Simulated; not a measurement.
**SrGe2N2 (model structure): what the settings do to the optical spectrum**

How far do the settings move the optical read-outs of SrGe2N2 (model structure)? The cell was made here by substitution or stacking, whether or not such a phase is known.

Main program and level: unnamed code; DFT, PBE, plane-wave PAW, default files, scalar-relativistic, independent-particle optical response without local fields.

## 1. Set-up

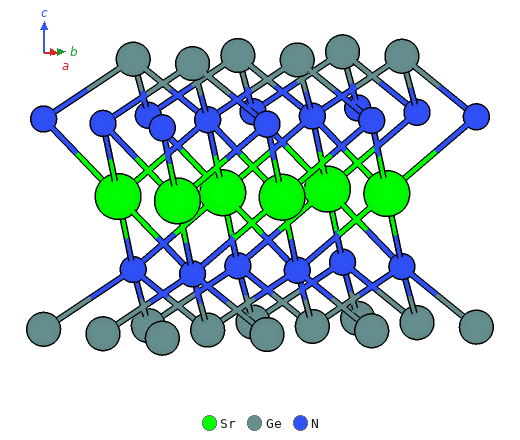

The cell as given, from the side, with the c axis up (strontium green, germanium teal, nitrogen blue). 2×3×1 cells are drawn. Bonds to atoms that aren't drawn are left out. Some periodic images of atoms are drawn too.

The cell holds 5 atoms: 1 Sr, 2 Ge and 2 N. Its edges and angles: a = 3.316 Å, b = 3.316 Å, c = 34.551 Å, α = 90.0°, β = 90.0°, γ = 120.0°. All Pb replaced by Ge in a single layer of SrPb2N2. Vacuum lies along c. The height across the vacuum is the one that the program set for its solve, not the one typed.

## 2. Relaxation

The structure was built or cut out here, so it is relaxed before any spectrum is computed.

This step: DFT, PBE, plane-wave PAW, default files, scalar-relativistic, relaxation.

Input file input.yaml:

```yaml
crystal:
  lattice:
    - [3.31588164, 0.0, 0.0]
    - [-1.65794083, 2.87163774, 0.0]
    - [0.0, 0.0, 21.80736046]
  atoms:
    - { symbol: Sr, position: [0.66666667, 0.33333333, 0.5] }
    - { symbol: Ge, position: [0.0, 0.0, 0.37675559] }
    - { symbol: Ge, position: [0.33333333, 0.66666667, 0.62324441] }
    - { symbol: "N", position: [0.0, 0.0, 0.5693764] }
    - { symbol: "N", position: [0.33333333, 0.66666667, 0.4306236] }
  periodic: [true, true, false]
kpoints:
  mp_grid: { grid: [9, 9, 1] }
scf:
  occupations: { method: fermi_dirac, width: 0.05 }
hamiltonian:
  xc: pbe
  pseudopotentials: { kind: paw }
output:
  forces: true
  stress: true
relax:
  f_tol: 0.02
  max_steps: 50
  cell: {}
```

Run with:

```console
dft run input.yaml --threads 4 --pin off --max-ram 8192MiB --backend cpu --events-out ev --progress --plain --runs-dir out
```

Numbers of over 12 decimals in the logs are rounded to 6 here.

Output:

```text
[...]
cell:  # Å, volume = 322.7660 Å³
    - [3.284363, 5.718623218909308e-9, 0]
    - [-1.642181, 2.844342, 0]
    - [0, 0, 34.550541]
  atoms:
    - { symbol: Sr, position: [0.666667, 0.333333, 0.315586] }
    - { symbol: Ge, position: [-8.310378598972251e-18, -2.240579172276388e-17, 0.233715] }
    - { symbol: Ge, position: [0.333333, 0.666667, 0.397457] }
    - { symbol: N, position: [-5.913337595486661e-18, -2.4802832711791532e-17, 0.366059] }
    - { symbol: N, position: [0.333333, 0.666667, 0.265113] }
[key lines of the parts left out:]
SCF converged after 8 iterations
Free energy (F): -12902.518805 eV
Fermi energy:    -4.801312 eV
P = ½ c Tr σ = -0.0279 N/m
```

Wall time 12 s (4 threads of Arm Neoverse V2, shared host); peak memory 0.68 GiB; 44 s of CPU time.

With the open boundary the program solves in a cell lengthened to 34.6 Å along the normal; volumes below are of that cell.

The steps of the relaxation:

```
step  energy less that of the first step (eV)  largest force component (eV/Å)  volume (Å³)
   1                                   0.0000                          2.0604       328.99
   2                                  -0.3626                          0.2277       332.67
   3                                  -0.3427                          0.7613       318.99
   4                                  -0.3944                          0.0769       321.96
   5                                  -0.3946                          0.0177       322.90
   6                                  -0.3947                          0.0007       322.77
  7*                                  -0.3927                          0.0007       322.77
```

Relaxation steps marked * repeat the geometry before them on a plane-wave basis chosen anew for their cell, so energy and pressure can jump there. Relaxation step 3 was tried and not accepted.

The run keeps the 12 symmetry operations that it works with, so distortions that break them were not tested.

```
cell as run  before  after  change
      a (Å)   3.316  3.284  -1.0 %
      b (Å)   3.316  3.284  -1.0 %
```

The atoms that moved most (Å, along periodic axes as changes of fractional coordinates times the final cell, across vacuum about the mean position):

```
atom     dx     dy      dz  length
  N4  0.000  0.000   0.231   0.231
  N5  0.000  0.000  -0.231   0.231
 Ge2  0.000  0.000  -0.141   0.141
 Ge3  0.000  0.000   0.141   0.141
```

Final coordinates:

```
Sr Ge N
1.0
     3.28436    0.00000    0.00000
    -1.64218    2.84434    0.00000
     0.00000    0.00000   34.55054
Sr Ge N
1 2 2
Direct
  0.66667 0.33333 0.31559
  0.00000 0.00000 0.23372
  0.33333 0.66667 0.39746
  0.00000 0.00000 0.36606
  0.33333 0.66667 0.26511
```

The relaxation ends with a largest force component of 6.9e-4 eV/Å.

## 3. Spectrum

With the density converged, the vertical transitions are summed over the zone.

This step: DFT, PBE, plane-wave PAW, default files, scalar-relativistic, independent-particle optical response without local fields.

Input file input.yaml:

```yaml
crystal:
  lattice:
    - [3.2843628751, 5.7e-09, 0.0]
    - [-1.6421814425, 2.8443416822, 0.0]
    - [0.0, 0.0, 20.66]
  atoms:
    - { symbol: Sr, position: [0.6666666667, 0.3333333333, 0.5] }
    - { symbol: Ge, position: [0.0, 0.0, 0.363083812] }
    - { symbol: Ge, position: [0.3333333333, 0.6666666667, 0.636916188] }
    - { symbol: "N", position: [0.0, 0.0, 0.584407828] }
    - { symbol: "N", position: [0.3333333333, 0.6666666667, 0.415592172] }
kpoints:
  mp_grid: { grid: [9, 9, 1] }
scf:
  occupations: { method: fixed }
hamiltonian:
  xc: pbe
  pseudopotentials: { kind: paw }
output:
  optics:
    e_range: [0, 15]
    de: 0.05
    sigma: 0.15
    nscf_kmesh: { grid: [15, 15, 1] }
    bands: { spectra_wanted_up_to: 15 }
```

Output:

```text
[...]
Crystal: 5 atoms, lattice volume = 193.003 Å³
Basis set: ecut = 420 eV, 3837 PW (Γ)
Bands: 29, of which v1, the nominal top of the filled ones, is band 24 counted from 1 (23 counted from 0)
[...]
k-points: 12 of 81
[...]
SCF 1 converged in 11 iterations: F = -12902.518761 eV  dr2 = 2.10e-12
[...]
SCF converged after 11 iterations
Free energy (F): -12902.518761 eV
[...]
Fermi energy:    0.685026 eV
[...]
(head of the table of spectra)
# eps_inf(xx yy zz) = 4.662034 4.662034 3.652836
# eps_inf_bands = all
# eps_inf_summed_bands(xx yy zz) = 4.630423 4.630423 3.620669
# eps_inf_completed(xx yy zz) = 4.662034 4.662034 3.652836
# k_sum = mesh_cells
# eps2_relative_error = 0.0009
# eps_inf_relative_error = 0.0038
# f_sum_n_eff(xx yy zz) = 23.949322 23.949322 23.864301 of n_electrons = 48.000000
# f_sum_n_eff_momentum_only(xx yy zz) = 25.194576 25.194576 25.054376
# n_bands = 72
# n_bands_set_by = photon_energy
# valid_up_to_ev = 21.568435
# evaluated_top_ev = 58.600000
# all_electron_strengths = true
# band_completion = completed
# lanczos_steps = 8
# wanted_up_to_ev = 15.000000
# change_inside_cells = 0.0006 (estimated)
```

Run time: 23 s. Hardware: 4 threads; peak memory 1.2 GiB.

Read-outs, printed or worked out from the files:

```
static polarisability along x                         : 6.021 Å
onset (0.5 % absorbance, or the direct gap if higher) : 2.523 eV
strongest absorbance peak                             : 4.962 eV
peak absorbance                                       : 26.11 %
least direct gap on the mesh                          : 1.952 eV
bands summed                                          : 72
spectra valid up to                                   : 21.57 eV
program's estimate of the k-sum error in Im epsilon   : 0.09 %
electrons in the f-sum                                : 23.95
```

The absorbance of the free sheet, E ∥ x or y has structure finer than the step of the table below, so its rows give means over 1 eV, whole bins alone (the curve runs from 0 to 15 eV). Peaks (eV: height): 3.9: 22.3, 5.0: 26.1, 5.8: 25.2, 6.6: 23.7.

Table of absorbance of the free sheet, E ∥ x or y by photon energy; means over each step:

```
photon energy (eV)  absorbance of the free sheet, E ∥ x or y (%)
                 1                                             0
                 2                                         0.137
                 3                                          9.57
                 4                                          20.0
                 5                                          22.0
                 6                                          20.6
                 7                                          16.9
                 8                                          11.9
                 9                                          8.88
                10                                          8.45
                11                                          4.53
                12                                          4.91
                13                                          5.03
                14                                          4.36
```

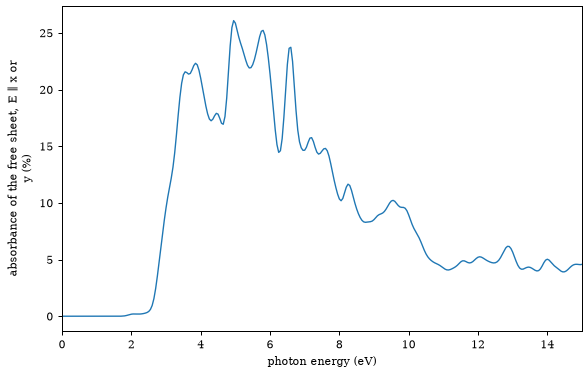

Absorbance of the free sheet, E ∥ x or y, plotted against photon energy.

## 4. Spin-orbit coupling

Spin-orbit coupling splits p, d and f bands, most on heavy atoms, and doubles the states to solve for.

This step: DFT, PBE, plane-wave PAW, default files, with spin-orbit coupling, independent-particle optical response without local fields.

input.yaml: that of step 3 with these lines changed.

```diff
@@ -17,3 +17,6 @@
   xc: pbe
-  pseudopotentials: { kind: paw }
+  pseudopotentials: { kind: paw_fr }
+magnetization:
+  noncollinear: true
+  spin_orbit: true
 output:
```

Output:

```text
[...]
Crystal: 5 atoms, lattice volume = 193.003 Å³
Basis set: ecut = 420 eV, 3837 PW (Γ)
Bands: 58, of which v1, the nominal top of the filled ones, is band 48 counted from 1 (47 counted from 0)
[...]
k-points: 12 of 81
[...]
SCF 1 converged in 13 iterations: F = -12903.325995 eV  dr2 = 5.86e-12
[...]
SCF converged after 13 iterations
Magnetization: |M| = 0.0000 μB,  M = (+0.0000, +0.0000, +0.0000) μB
[...]
Free energy (F): -12903.325995 eV
[...]
Fermi energy:    0.684103 eV
[...]
(head of the table of spectra)
# eps_inf(xx yy zz) = 4.663725 4.663725 3.652765
# eps_inf_bands = all
# eps_inf_summed_bands(xx yy zz) = 4.631310 4.631310 3.619877
# eps_inf_completed(xx yy zz) = 4.663725 4.663725 3.652765
# k_sum = mesh_cells
# eps2_relative_error = 0.0009
# eps_inf_relative_error = 0.0038
# f_sum_n_eff(xx yy zz) = 23.856185 23.856185 23.782572 of n_electrons = 48.000000
# f_sum_n_eff_momentum_only(xx yy zz) = 25.125255 25.125255 24.995290
# n_bands = 142
# n_bands_set_by = photon_energy
# valid_up_to_ev = 21.472052
# evaluated_top_ev = 58.550000
# all_electron_strengths = true
# band_completion = completed
# lanczos_steps = 8
# wanted_up_to_ev = 15.000000
# change_inside_cells = 0.0007 (estimated)
```

Wall time 3.9 min (4 threads); peak memory 2.2 GiB; 14 min of CPU time.

This step gave:

```
static polarisability along x                         : 6.023 Å
onset (0.5 % absorbance, or the direct gap if higher) : 2.519 eV
strongest absorbance peak                             : 4.961 eV
peak absorbance                                       : 26.13 %
least direct gap on the mesh                          : 1.949 eV
bands summed                                          : 142
spectra valid up to                                   : 21.47 eV
electrons in the f-sum                                : 23.86
```

The absorbance of the free sheet has structure finer than the step of the table below, so its rows give means over 1 eV, whole bins alone (the curve runs from 0 to 15 eV). Peaks (eV: height): base run 3.9: 22.3, 5.0: 26.1, 5.8: 25.2, 6.6: 23.7; spin-orbit coupling 3.9: 22.3, 5.0: 26.1, 5.8: 25.2, 6.6: 23.7.

The runs together. Absorbance of the free sheet against photon energy; means over each step:

```
photon energy (eV)  base run (%)  spin-orbit coupling (%)
                 1             0                        0
                 2         0.137                    0.144
                 3          9.57                     9.61
                 4          20.0                     20.0
                 5          22.0                     22.0
                 6          20.6                     20.5
                 7          16.9                     16.9
                 8          11.9                     11.9
                 9          8.88                     8.95
                10          8.45                     8.45
                11          4.53                     4.53
                12          4.91                     4.91
                13          5.03                     5.03
                14          4.36                     4.36
```

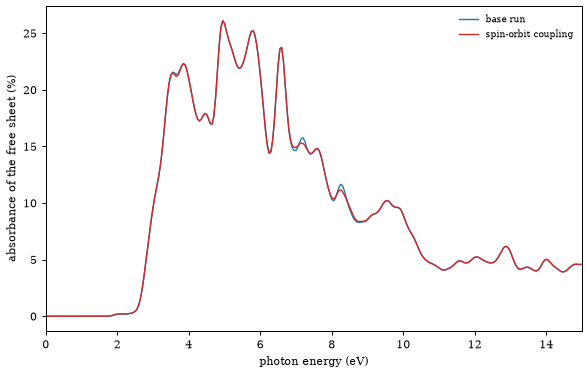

Absorbance of the free sheet, plotted against photon energy.

The static polarisability stays at 6.02 Å, the least direct gap stays at 1.95 eV, the onset stays at 2.52 eV and the strongest peak stays at 4.96 eV, at 10 times the base run's time.

## 5. Coarser mesh, 6×6×1

The spectrum is a sum over the zone, so the mesh is the first thing to converge.

This step: DFT, PBE, plane-wave PAW, default files, scalar-relativistic, independent-particle optical response without local fields.

input.yaml: that of step 4 with these lines changed.

```diff
@@ -17,6 +17,3 @@
   xc: pbe
-  pseudopotentials: { kind: paw_fr }
-magnetization:
-  noncollinear: true
-  spin_orbit: true
+  pseudopotentials: { kind: paw }
 output:
@@ -26,3 +23,3 @@
     sigma: 0.15
-    nscf_kmesh: { grid: [15, 15, 1] }
+    nscf_kmesh: { grid: [6, 6, 1] }
     bands: { spectra_wanted_up_to: 15 }
```

Output:

```text
[...]
Crystal: 5 atoms, lattice volume = 193.003 Å³
Basis set: ecut = 420 eV, 3837 PW (Γ)
Bands: 29, of which v1, the nominal top of the filled ones, is band 24 counted from 1 (23 counted from 0)
[...]
k-points: 12 of 81
[...]
SCF 1 converged in 11 iterations: F = -12902.518761 eV  dr2 = 2.10e-12
[...]
SCF converged after 11 iterations
Free energy (F): -12902.518761 eV
[...]
Fermi energy:    0.685026 eV
[...]
(head of the table of spectra)
# eps_inf(xx yy zz) = 4.661311 4.661311 3.652430
# eps_inf_bands = all
# eps_inf_summed_bands(xx yy zz) = 4.629578 4.629578 3.620198
# eps_inf_completed(xx yy zz) = 4.661311 4.661311 3.652430
# k_sum = mesh_cells
# eps2_relative_error = 0.0014
# eps_inf_relative_error = 0.0039
# f_sum_n_eff(xx yy zz) = 23.957158 23.957158 23.870391 of n_electrons = 48.000000
# f_sum_n_eff_momentum_only(xx yy zz) = 25.189922 25.189922 25.058285
# n_bands = 72
# n_bands_set_by = photon_energy
# valid_up_to_ev = 21.564324
# evaluated_top_ev = 58.750000
# all_electron_strengths = true
# band_completion = completed
# lanczos_steps = 8
# wanted_up_to_ev = 15.000000
# change_inside_cells = 0.0014 (estimated)
```

Run time: 8.8 s. Hardware: 4 threads; peak memory 0.82 GiB.

Read-outs, printed or worked out from the files:

```
static polarisability along x                         : 6.019 Å
onset (0.5 % absorbance, or the direct gap if higher) : 2.523 eV
strongest absorbance peak                             : 4.962 eV
peak absorbance                                       : 26.11 %
least direct gap on the mesh                          : 1.934 eV
bands summed                                          : 72
spectra valid up to                                   : 21.56 eV
program's estimate of the k-sum error in Im epsilon   : 0.14 %
electrons in the f-sum                                : 23.96
```

The absorbance of the free sheet has structure finer than the step of the table below, so its rows give means over 0.5 eV, whole bins alone (the curve runs from 0 to 15 eV). Peaks (eV: height): base run 3.85: 22.3, 4.95: 26.1, 5.80: 25.2, 6.60: 23.7; coarser mesh, 6×6×1 3.85: 22.3, 4.95: 26.1, 5.80: 25.2, 6.60: 23.7.

The runs together. Table of absorbance of the free sheet by photon energy; means over each step:

```
photon energy (eV)  base run (%)  coarser mesh, 6×6×1 (%)
               1.5       0.00105                  0.00105
               2.0         0.139                    0.139
               2.5         0.887                    0.888
               3.0          9.24                     9.23
               3.5          19.9                     19.9
               4.0          20.5                     20.5
               4.5          17.5                     17.5
               5.0          24.2                     24.2
               5.5          22.9                     22.9
               6.0          20.7                     20.8
               6.5          19.7                     19.6
               7.0          15.4                     15.5
               7.5          14.5                     14.5
               8.0          11.3                     11.3
               8.5          9.71                     9.71
               9.0          8.62                     8.62
               9.5          9.80                     9.80
              10.0          8.72                     8.72
              10.5          5.70                     5.70
              11.0          4.32                     4.32
              11.5          4.63                     4.63
              12.0          5.02                     5.02
              12.5          4.95                     4.95
              13.0          5.38                     5.37
              13.5          4.18                     4.18
              14.0          4.63                     4.63
              14.5          4.14                     4.14
```

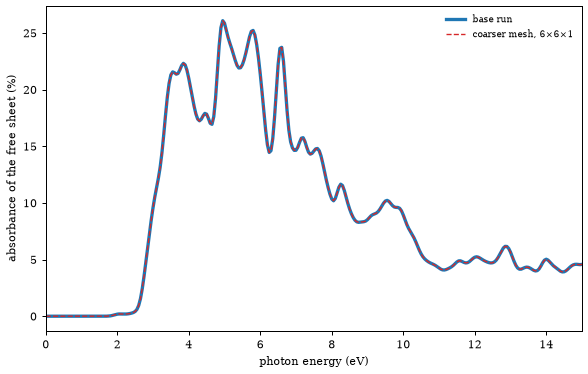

Absorbance of the free sheet, plotted against photon energy.

The static polarisability stays at 6.02 Å, the least direct gap goes from 1.95 to 1.93 eV, the onset stays at 2.52 eV and the strongest peak stays at 4.96 eV, in 39 % of the base run's time.

## 6. One more variant

In this try the input is made faulty on purpose, to show what that does.

input.yaml: that of step 5 with these lines changed.

```diff
@@ -15,2 +15,3 @@
   occupations: { method: fixed }
+  max_iter: 60
 hamiltonian:
@@ -20,6 +21,6 @@
   optics:
-    e_range: [0, 15]
+    e_range: [-5, 10]
     de: 0.05
     sigma: 0.15
-    nscf_kmesh: { grid: [6, 6, 1] }
+    nscf_kmesh: { grid: [15, 15, 1] }
     bands: { spectra_wanted_up_to: 15 }
```

Output:

```text
Error: invalid value for `output.optics.e_range`: [-5, 10] eV must have 0 ≤ e_min (photon energies)
```

Run time: 0.04 s. Hardware: 4 threads; peak memory 0.078 GiB.

The run ended with an error.

The program's message: “Error: invalid value for `output.optics.e_range`: [-5, 10] eV must have 0 ≤ e_min (photon energies)”

The change that led to it: output.optics.e_range = [-5, 10].

The base run's input doesn't have this fault.

(Part 1 of 2 ends here.)

[Logs are printed without paths, hosts, clocks, repeated set-up lines and the standing remarks that a program may print on its own settings, such as how far it seeks lower states.]

[Hosts, paths, dates, database ids (printed as entryN), source tags and the programs' standing remarks are cut or masked in the printed files.]
